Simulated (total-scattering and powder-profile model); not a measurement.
# How small particles of EuAs scatter

EuAs, hexagonal, space group P6̄2m (No. 189), a = 8.158 Å and c = 6.138 Å. The scattering of X-rays by spheres cut from this crystal, 2, 2.4 and 3 nm across, was summed over all pairs of atoms (Debye's formula). The particles keep the crystal's positions; real surfaces would relax.

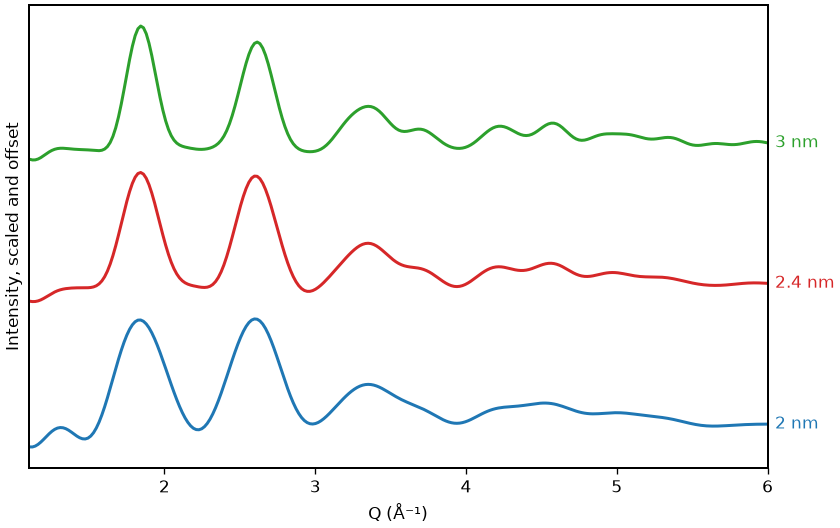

The strongest peak of the largest particle stands at 1.84 Å⁻¹. Its width at half height, counted from the valleys beside it, shrinks from 0.37 Å⁻¹ at 2 nm to 0.22 Å⁻¹ at 3 nm. A sphere of diameter D gives peaks about 7/D wide, 0.23 Å⁻¹ for 3 nm. The smallest particle has only 131 atoms, the largest 479. With so few, the lines of the crystal become broad humps.

Unless a measurement is named, the values are calculated.
